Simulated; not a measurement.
**CH₄BClSi: single-point calculation**

- system: CH₄BClSi
- method: RKS wB97M-V/def2-TZVPP

The geometry is a minimum found at another level. The geometry comes from this level: PBE0-D4/def2-TZVP.

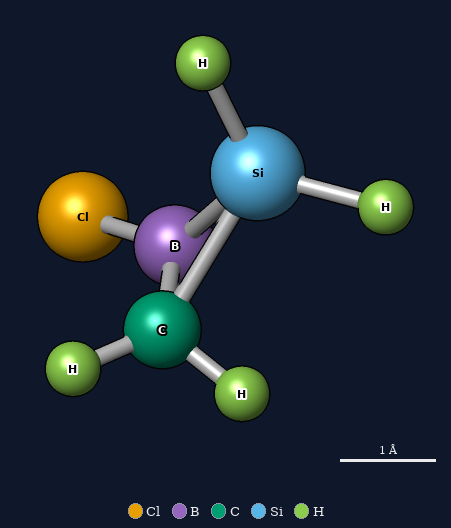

*The input geometry (ball-and-stick view, seen at a tilt).*

### Input
```yaml
crystal:
  periodic: [false, false, false]
  atoms:
    - {symbol: Cl, position_ang: [-2.412581, 1.239363, -0.610592]}
    - {symbol: B, position_ang: [-1.041430, 0.387838, 0.000105]}
    - {symbol: C, position_ang: [0.375174, 0.767839, 0.369519]}
    - {symbol: Si, position_ang: [0.189939, -1.069761, -0.277976]}
    - {symbol: H, position_ang: [0.885109, 1.659799, 0.012559]}
    - {symbol: H, position_ang: [0.704558, 0.490274, 1.375624]}
    - {symbol: H, position_ang: [0.613150, -1.484903, -1.638236]}
    - {symbol: H, position_ang: [0.686091, -1.990459, 0.768998]}
basis:
  gaussian: {orbitals: def2-TZVPP}
hamiltonian: {xc: {name: wB97M-V}}
```

Run as:
```bash
dft run in.yaml --threads 2 --pin off --events-out ev --progress --plain --max-ram 4352MiB
```

### Output
```
Functional definition: wB97M-V
  name "wB97M-V"
  cite "Mardirossian & Head-Gordon, J. Chem. Phys. 144, 214110 (2016) doi:10.1063/1.4952647"
  cite "Becke, J. Chem. Phys. 107, 8554 (1997) doi:10.1063/1.475007"
  cite "Vydrov & Van Voorhis, J. Chem. Phys. 133, 244103 (2010) doi:10.1063/1.3521275"
  # Of w^i u^j: cxij and so on, Table III.
  parameter omega = 0.3/bohr
  parameter cx = 0.15
  parameter cx01 = 1.007
  parameter cx10 = 0.259
  parameter css00 = 0.443
  parameter css04 = -1.437
  parameter css10 = -4.535
  parameter css20 = -3.390
  parameter css43 = 4.278
  parameter cos00 = 1.000
  parameter cos10 = 1.358
  parameter cos20 = 2.924
  parameter cos21 = -8.812
  parameter cos60 = -1.390
  parameter cos61 = 9.142
  parameter b = 6.0
  parameter c = 0.01
  gx(w, u) = 1 - cx + cx01*u + cx10*w
  gss(w, u) = css00 + css04*u^4 + css10*w + css20*w^2 + css43*w^4*u^3
  gos(w, u) = cos00 + cos10*w + (cos20 + cos21*u)*w^2 + (cos60 + cos61*u)*w^6
  exchange = spin_sum(e_x_unif_sr(omega)*gx(b97_w, b97_u_x)) + cx*exact_x_sr(omega) + exact_x_lr(omega)
  correlation = spin_sum(e_c_pw_mod_same_spin*gss(b97_w, b97_u_same))
      + integral(e_c_pw_mod_opposite_spin*gos(b97_w_opposite, b97_u_opposite)) + vv10(b, c)
1186 factors; their error is unknown
262 factors; integrals over basis functions are off by at most 1.5e-5 eV
mean field evaluation 1: about -22172.8104 eV, gradient 4.3e1 eV
mean field evaluation 2: about -22173.7316 eV, gradient 3.7e1 eV
mean field evaluation 4: about -22177.1374 eV, gradient 1.4e0 eV
mean field evaluation 8: about -22177.1498 eV, gradient 3.8e-2 eV
mean field evaluation 16: about -22177.1630 eV, gradient 8.2e-5 eV
mean field -22177.16296161 eV, -814.9957066181 hartree, gradient 8.2e-5 eV, S^2 0.000000; 0 other end points of the search recorded, 0 dependent functions left out
reference -22177.16301040 eV, -814.9957084114 hartree; 23, 23 occupied and 179, 179 virtual orbitals, 1186 factors
Total energy: -22177.16301040 eV, -814.9957084114 hartree
```

### Summary

| quantity | value |
| --- | --- |
| outcome | converged |
| total energy | −22177.1630 eV |
| SCF solution under orbital rotations | stable |
| hardware | 2 threads of Arm Neoverse V1, 23 GiB of memory available, shared host |
| wall time | 11 s (CPU time 21 s) |
| peak memory | 0.46 GiB |
